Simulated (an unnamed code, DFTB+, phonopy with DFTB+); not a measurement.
# CaPb3 (Pm-3m): a ladder of cost for phonons

Wanted: phonons of CaPb3 (Pm-3m) from tight binding beside DFT, with their cost.

Program: the unnamed code. Level of theory: DFT PBEsol, scalar-relativistic, plane waves, PAW (first level). Results are calculated unless marked as measured.

The database entry behind the starting cell is an old determination (1935), so it need not match the best structure at ambient conditions.

### 1. Set-up

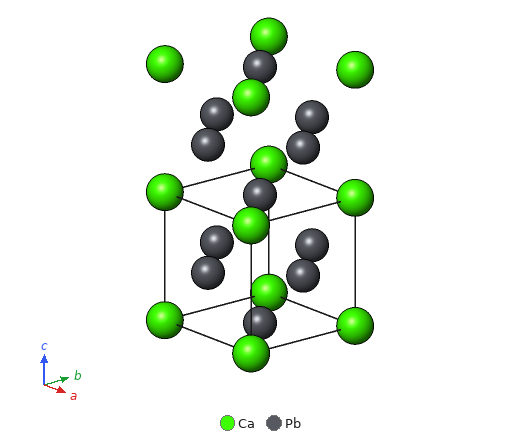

The starting structure, seen from a free direction (calcium green, lead dark grey). 1×1×2 cells are drawn. Some periodic images of atoms are drawn too.

As a file:

```cif
data_structure
_symmetry_space_group_name_H-M 'Pm-3m'
_symmetry_Int_Tables_number 221
_cell_length_a 4.8910
_cell_length_b 4.8910
_cell_length_c 4.8910
_cell_angle_alpha 90.000
_cell_angle_beta 90.000
_cell_angle_gamma 90.000
_cell_volume 117.00
loop_
_atom_site_label
_atom_site_type_symbol
_atom_site_symmetry_multiplicity
_atom_site_Wyckoff_symbol
_atom_site_fract_x
_atom_site_fract_y
_atom_site_fract_z
_atom_site_occupancy
Ca1 Ca 1 a 0.00000 0.00000 0.00000 1
Pb1 Pb 3 c 0.00000 0.50000 0.50000 1
```

### 2. A first look

A cheap run with smearing and empty bands tells whether the crystal has a gap, which sets the smearing width and the k meshes later on.

input.yaml

```yaml
crystal:
  lattice:
    - [4.891, 0.0, 0.0]
    - [0.0, 4.891, 0.0]
    - [0.0, 0.0, 4.891]
  atoms:
    - { symbol: Ca, position: [0.0, 0.0, 0.0] }
    - { symbol: Pb, position: [0.0, 0.5, 0.5] }
    - { symbol: Pb, position: [0.5, 0.0, 0.5] }
    - { symbol: Pb, position: [0.5, 0.5, 0.0] }
kpoints:
  mp_grid: { grid: [4, 4, 4] }
hamiltonian:
  xc: pbesol
scf:
  occupations: { method: gaussian, width: 0.1 }
output:
  forces: true
  stress: true
  eigenvalues: true
```

The run is started by

```
$ dft run input.yaml --threads 2 --pin off --max-ram 5120MiB --backend cpu --events-out ev --progress --plain --runs-dir out
```

Numbers of over 12 decimals in the logs are rounded to 6 here.

The program printed:

```text
Engine: dft, x86_64-unknown-linux-gnu
Pseudopotentials: kind: paw
Pseudopotential: Ca, paw, valence charge 10, recommended cutoff 420 eV (normal), Ca.paw
Pseudopotential: Pb, paw, valence charge 14, recommended cutoff 420 eV (normal), Pb.paw
Functional definition: PBEsol
  exchange = pbesol_x
  correlation = pbesol_c
Crystal: 4 atoms, lattice volume = 117.002 Å³
Basis set: ecut = 420 eV, 2301 PW (Γ), exchange–correlation on 72×72×72 points (8 copies of the dense FFT grid, shifted against one another)
Bands: 32, of which v1, the nominal top of the filled ones, is band 26 counted from 1 (25 counted from 0)
Symmetry: 48 space group operations
Space group: Pm-3m (ITA 221), of the structure as read, at distance tolerance 4.9e-5 Å
k-points: 10 of 64
Non-local potential: Ca, projectors of the file, l = 0: 3, l = 1: 2, l = 2: 2
Non-local potential: Pb, projectors of the file, l = 0: 2, l = 1: 2, l = 2: 2, l = 3: 2
[...]
Σ components = -37059.896406   (vs F -37059.896406, Δ=0.00e0)
--- Forces (eV/Å), atoms counted from 1 ---
  atom   1  Ca    -0.00000000    -0.00000000    -0.00000000
  atom   2  Pb     0.00000000     0.00000000     0.00000000
  atom   3  Pb    -0.00000000    -0.00000000     0.00000000
  atom   4  Pb     0.00000000    -0.00000000     0.00000000
  max |Σ_I F_I| component: 3.22e-29 eV/Å
--- Stress (GPa, compression-positive) ---
       -0.105947       0.000000       0.000000
       -0.000000      -0.105947      -0.000000
        0.000000      -0.000000      -0.105947
  P = ⅓ Tr σ = -0.1059 GPa (-1.059 kbar)
--- Band table (eV; the first three rows and the last of 10) ---
  k-point 0: bands = [... 22 lower, 7.7963, 7.7963, 7.7963, 12.2026, 12.5650, 12.5650, 12.5650, 12.8561, ... 2 higher]
  k-point 1: bands = [... 22 lower, 8.1159, 8.1159, 8.7393, 10.5101, 11.2818, 11.2818, 12.6471, 13.0789, ... 2 higher]
  k-point 2: bands = [... 22 lower, 8.5755, 8.5755, 9.6366, 9.8186, 10.4849, 10.4849, 11.4232, 13.1054, ... 2 higher]
  k-point 9: bands = [... 22 lower, 6.0860, 7.1695, 7.1695, 7.1695, 11.6704, 13.7613, 13.7613, 13.9813, ... 2 higher]
[key lines of the parts left out:]
SCF converged after 6 iterations
Free energy (F): -37059.896406 eV
Fermi energy:    10.245605 eV
```

Elapsed: 1.3 s, on 2 threads of AMD EPYC 7R43, shared host; peak memory 0.43 GiB; 2.4 s of CPU time.

Worked out from the results:

| Quantity | Value |
| --- | --- |
| pressure | -0.1059 GPa |
| volume per atom | 29.25 Å³ |
| gap on the k-mesh | 0 eV |

No gap opens on this mesh, so smearing is kept; the start stands at -0.11 GPa.

### 3. Relaxing the cell and atoms

Harmonic phonons need atoms free of forces, and the cell at zero pressure is wanted, so the reference level first brings cell and atoms to rest.

input.yaml, as its differences from that of step 2:

```diff
@@ -11,3 +11,3 @@
 kpoints:
-  mp_grid: { grid: [4, 4, 4] }
+  mp_grid: { grid: [8, 8, 8] }
 hamiltonian:
@@ -20 +20,6 @@
   eigenvalues: true
+relax:
+  adjacent_minimum: "off"
+  f_tol: 0.005
+  max_steps: 80
+  cell: { stress_tol: 0.05 }
```

The program printed:

```text
[...]
Crystal: 4 atoms, lattice volume = 117.002 Å³
Basis set: ecut = 420 eV, 2301 PW (Γ), exchange–correlation on 72×72×72 points (8 copies of the dense FFT grid, shifted against one another)
Bands: 32, of which v1, the nominal top of the filled ones, is band 26 counted from 1 (25 counted from 0)
Symmetry: 48 space group operations
[...]
k-points: 35 of 512
[...]
SCF iter   1: F=—  HF=-37060.015289 eV  |F-HF|=—  |Δ(HF+E_count)|=         —  Δρ=2.97e-3  dr2=1.90e-2  ethr=1.77e-3  ⟨swp⟩=10.1  Hψ=6198  notcnv=0
[...]
SCF iter   7: F=-37060.009771 eV  HF=-37060.009771 eV  |F-HF|=3.17e-9  |Δ(HF+E_count)|=   5.45e-9  Δρ=2.73e-6  dr2=9.67e-9  ethr=1.92e-10  ⟨swp⟩=9.5  Hψ=4763  notcnv=0
SCF 1 converged in 7 iterations: F = -37060.009771 eV  dr2 = 9.67e-9
[...]
relax step   1: F+E_penalty+E_count = -37060.00977069 eV  Δ(F+E_penalty+E_count) = +0.000e0 eV  max|allowed force component| = 1.067e-28 eV/Å  Δτ_max = 0.0000 Å  P = -0.683 GPa  Ω = 117.002 Å³  (7 SCF iters, dr2 threshold 1.00e-7 eV, accepted)
[...]
relax step   2: F+E_penalty+E_count = -37060.01400024 eV  Δ(F+E_penalty+E_count) = -4.230e-3 eV  max|allowed force component| = 1.874e-28 eV/Å  Δτ_max = 0.0000 Å  P = +0.076 GPa  Ω = 114.913 Å³  energy of the carried Pulay correction = +2.000e-4 eV  (5 SCF iters, dr2 threshold 4.00e-7 eV, accepted)
[...]
relax step   4: F+E_penalty+E_count = -37060.01384547 eV  Δ(F+E_penalty+E_count) = +1.830e-4 eV  max|allowed force component| = 3.244e-29 eV/Å  Δτ_max = 0.0000 Å  P = -0.002 GPa  Ω = 115.120 Å³  stress off target by 2.29e-3 GPa  SCF on the basis re-selected at this cell (its energy is not comparable with the rows above)  (5 SCF iters)
basis re-selected at this cell: Δ(F+E_penalty+E_count) = +1.830e-4 eV, ΔP = -0.000 GPa vs the last step (what re-selecting the basis moved, of the pressure what is left beyond the Pulay correction that the steps carried, after the strain that the cell walked since its last selection, with what the two solves' SCF thresholds leave and, on support functions, any second-order correction that the steps lacked; it is no m [...]
SCF converged after 5 iterations
Free energy (F): -37060.013845 eV
[...]
Internal energy: -37060.005811 eV  (E = F + TS)
E sigma→0 (E₀):  -37060.009828 eV
Entropy (-TS):   -0.008035 eV (-2.009 meV/atom)
Fermi energy:    10.637849 eV
[...]
--- Stress (GPa, compression-positive) ---
       -0.002288      -0.000000      -0.000000
       -0.000000      -0.002288      -0.000000
       -0.000000      -0.000000      -0.002288
  P = ⅓ Tr σ = -0.0023 GPa (-0.023 kbar)
--- Band table (eV; the first three rows and the last of 35) ---
  k-point 0: bands = [... 22 lower, 7.9708, 7.9708, 7.9708, 12.4668, 12.8197, 12.8197, 12.8197, 13.1272, ... 2 higher]
  k-point 1: bands = [... 22 lower, 8.0573, 8.0573, 8.2880, 11.7312, 12.2158, 12.2158, 12.7768, 13.1672, ... 2 higher]
  k-point 2: bands = [... 22 lower, 8.2945, 8.2945, 8.9614, 10.7342, 11.5180, 11.5180, 12.9145, 13.3378, ... 2 higher]
  k-point 34: bands = [... 22 lower, 6.2063, 7.3498, 7.3498, 7.3498, 11.9508, 14.0371, 14.0371, 14.2726, ... 2 higher]
--- Relaxed structure (3 steps of the walk, 3 accepted, 1 SCFs on fresh bases) ---
  F+E_penalty+E_count = -37060.01384547 eV   max|allowed force component| = 3.244e-29 eV/Å   (the final SCF, on the basis selected at the relaxed cell)
  cell:  # Å, volume = 115.1198 Å³
    - [4.864632, 0, 0]
    - [0, 4.864632, 0]
    - [0, 0, 4.864632]
  atoms:
    - { symbol: Ca, position: [0, 0, 0] }
    - { symbol: Pb, position: [0, 0.5, 0.5] }
    - { symbol: Pb, position: [0.5, 0, 0.5] }
    - { symbol: Pb, position: [0.5, 0.5, 0] }
```

Run time: 14 s. Hardware: 2 threads; peak memory 0.48 GiB; 27 s of CPU time.

Relaxation path:

| step | energy less that of the first step (eV) | largest force component (eV/Å) | pressure (GPa) | volume (Å³) |
| --- | --- | --- | --- | --- |
| 1 | 0.0000 | 0.0000 | -0.68 | 117.00 |
| 2 | -0.0042 | 0.0000 | 0.08 | 114.91 |
| 3 | -0.0043 | 0.0000 | 0.00 | 115.12 |
| 4* | -0.0041 | 0.0000 | 0.00 | 115.12 |

Relaxation steps marked * repeat the geometry before them on a plane-wave basis chosen anew for their cell, so energy and pressure can jump there.

Forces are held to the 48 operations that the run works with; a distortion that breaks them can't arise in this run.

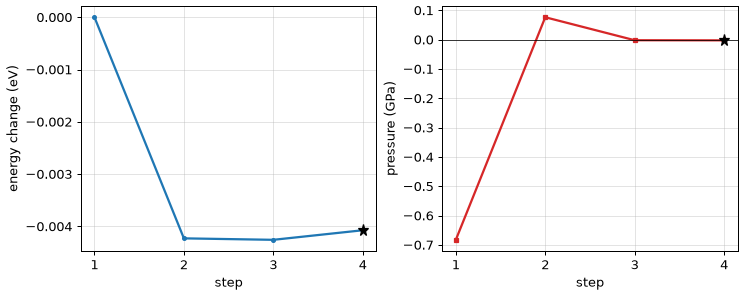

Energy and pressure along the relaxation. Stars mark steps on a basis chosen anew.

| conventional cell, symmetrised | before | after | change |
| --- | --- | --- | --- |
| a (Å) | 4.891 | 4.865 | -0.5 % |
| b (Å) | 4.891 | 4.865 | -0.5 % |
| c (Å) | 4.891 | 4.865 | -0.5 % |
| volume (Å³/atom) | 29.25 | 28.78 | -1.6 % |

The relaxed structure:

```cif
data_structure
_symmetry_space_group_name_H-M 'P 1'
_symmetry_Int_Tables_number 1
_cell_length_a 4.8646
_cell_length_b 4.8646
_cell_length_c 4.8646
_cell_angle_alpha 90.000
_cell_angle_beta 90.000
_cell_angle_gamma 90.000
_cell_volume 115.12
loop_
_atom_site_label
_atom_site_type_symbol
_atom_site_fract_x
_atom_site_fract_y
_atom_site_fract_z
_atom_site_occupancy
Ca1 Ca 0.00000 0.00000 0.00000 1
Pb2 Pb 0.00000 0.50000 0.50000 1
Pb3 Pb 0.50000 0.00000 0.50000 1
Pb4 Pb 0.50000 0.50000 0.00000 1
```

Worked out from the results:

```
pressure        : -0.002288 GPa
volume per atom : 28.78 Å³
```

### 4. Tight relaxation

Linear response wants forces and stress near zero, so the relaxation is tightened. Mesh or smearing change with it, which can move the cell a little.

input.yaml, the sections that differ from step 3:

```yaml
crystal:
  lattice:
    - [4.8646321364, 0.0, 0.0]
    - [0.0, 4.8646321364, 0.0]
    - [0.0, 0.0, 4.8646321364]
  atoms:
    - { symbol: Ca, position: [0.0, 0.0, 0.0] }
    - { symbol: Pb, position: [0.0, 0.5, 0.5] }
    - { symbol: Pb, position: [0.5, 0.0, 0.5] }
    - { symbol: Pb, position: [0.5, 0.5, 0.0] }
scf:
  occupations: { method: methfessel_paxton, width: 0.15 }
relax:
  adjacent_minimum: "off"
  f_tol: 0.001
  max_steps: 60
  cell: { stress_tol: 0.01 }
# kpoints, hamiltonian, output: as in step 3
```

The program printed:

```text
[...]
Crystal: 4 atoms, lattice volume = 115.120 Å³
Basis set: ecut = 420 eV, 2301 PW (Γ), exchange–correlation on 72×72×72 points (8 copies of the dense FFT grid, shifted against one another)
Bands: 32, of which v1, the nominal top of the filled ones, is band 26 counted from 1 (25 counted from 0)
Symmetry: 48 space group operations
[...]
k-points: 35 of 512
[...]
SCF iter   1: F=—  HF=-37060.016258 eV  |F-HF|=—  |Δ(HF+E_count)|=         —  Δρ=3.06e-3  dr2=2.00e-2  ethr=1.77e-3  ⟨swp⟩=9.7  Hψ=6050  notcnv=0
[...]
SCF iter   7: F=-37060.010223 eV  HF=-37060.010223 eV  |F-HF|=3.34e-9  |Δ(HF+E_count)|=   8.62e-9  S|Δr|=    0.00e0  Δρ=2.81e-6  dr2=1.02e-8  ethr=1.92e-10  ⟨swp⟩=9.3  Hψ=4868  notcnv=0
SCF 1 converged in 7 iterations: F = -37060.010223 eV  dr2 = 1.02e-8
[...]
relax step   1: F+E_penalty+E_count = -37060.01022260 eV  Δ(F+E_penalty+E_count) = +0.000e0 eV  max|allowed force component| = 1.145e-28 eV/Å  Δτ_max = 0.0000 Å  P = -0.004 GPa  Ω = 115.120 Å³  (7 SCF iters, dr2 threshold 1.00e-7 eV, accepted)
[...]
eigensolver tolerance schedule: the retry pair's looser diagonalisation over-reported the residual by 5367.47 of it (diagonalisation noise at 0.23 of the residual, at the tolerance the schedule requests for it); recorded, not acted on — ethr = c·dr2/N_el stays at c = 1.0e-1
[...]
SCF 2 converged in 5 iterations: F = -37060.010223 eV  dr2 = 2.55e-13
relax step   2: F+E_penalty+E_count = -37060.01022260 eV  Δ(F+E_penalty+E_count) = -2.023e-9 eV  max|allowed force component| = 1.139e-28 eV/Å  Δτ_max = 0.0000 Å  P = -0.004 GPa  Ω = 115.120 Å³  stress off target by 4.21e-3 GPa  SCF on the basis re-selected at this cell (its energy is not comparable with the rows above)  (5 SCF iters)
basis re-selected at this cell: Δ(F+E_penalty+E_count) = -2.023e-9 eV, ΔP = -0.000 GPa vs the last step (what re-selecting the basis moved, of the pressure what is left beyond the Pulay correction that the steps carried, after the strain that the cell walked since its last selection, with what the two solves' SCF thresholds leave and, on support functions, any second-order correction that the steps lacked; it is no m [...]
SCF converged after 5 iterations
Stability not checked: this state was not tested for a lower state beside it, because cold or Methfessel-Paxton smearing, or corrected tetrahedra, fill the levels in a way that the test cannot read (fill_not_monotonic; see scf.lower_state_search)
Free energy (F): -37060.010223 eV
[...]
Internal energy: -37060.010126 eV  (E = F + TS)
E sigma→0 (E₀):  -37060.010198 eV
Entropy (-TS):   -0.000097 eV (-0.024 meV/atom)
Fermi energy:    10.644431 eV
[...]
--- Stress (GPa, compression-positive) ---
       -0.004214      -0.000000       0.000000
       -0.000000      -0.004214       0.000000
        0.000000       0.000000      -0.004214
  P = ⅓ Tr σ = -0.0042 GPa (-0.042 kbar)
--- Band table (eV; the first three rows and the last of 35) ---
  k-point 0: bands = [... 22 lower, 7.9706, 7.9706, 7.9706, 12.4667, 12.8199, 12.8199, 12.8199, 13.1277, ... 2 higher]
  k-point 1: bands = [... 22 lower, 8.0571, 8.0571, 8.2879, 11.7315, 12.2160, 12.2160, 12.7768, 13.1676, ... 2 higher]
  k-point 2: bands = [... 22 lower, 8.2944, 8.2944, 8.9614, 10.7345, 11.5182, 11.5182, 12.9146, 13.3382, ... 2 higher]
  k-point 34: bands = [... 22 lower, 6.2054, 7.3500, 7.3500, 7.3500, 11.9512, 14.0377, 14.0377, 14.2730, ... 2 higher]
--- Relaxed structure (1 steps of the walk, 1 accepted, 1 SCFs on fresh bases) ---
[...]
cell:  # Å, volume = 115.1198 Å³
    - [4.8646321364, 0.0, 0.0]
    - [0.0, 4.8646321364, 0.0]
    - [0.0, 0.0, 4.8646321364]
  atoms:
    - { symbol: Ca, position: [0.0, 0.0, 0.0] }
    - { symbol: Pb, position: [0.0, 0.5, 0.5] }
    - { symbol: Pb, position: [0.5, 0.0, 0.5] }
    - { symbol: Pb, position: [0.5, 0.5, 0.0] }
```

Elapsed: 7.9 s, on 2 threads; peak memory 0.46 GiB.

Little changed from the start: no atom moved by 0.005 Å and no cell edge by 0.1 %.

Worked out from the results:

```
pressure : -0.004214 GPa
```

The pressure is down to 0.004 GPa, small enough for phonons.

(Continued in part 2 of 3.)

[Host names and launcher messages were left out of these logs when they were recorded.]

[Logs are printed without paths, hosts, clocks, repeated set-up lines and the standing remarks that a program may print on its own settings, such as how far it seeks lower states.]

[Hosts, paths, dates, database ids (printed as entryN), source tags and the programs' standing remarks are cut or masked in the printed files.]
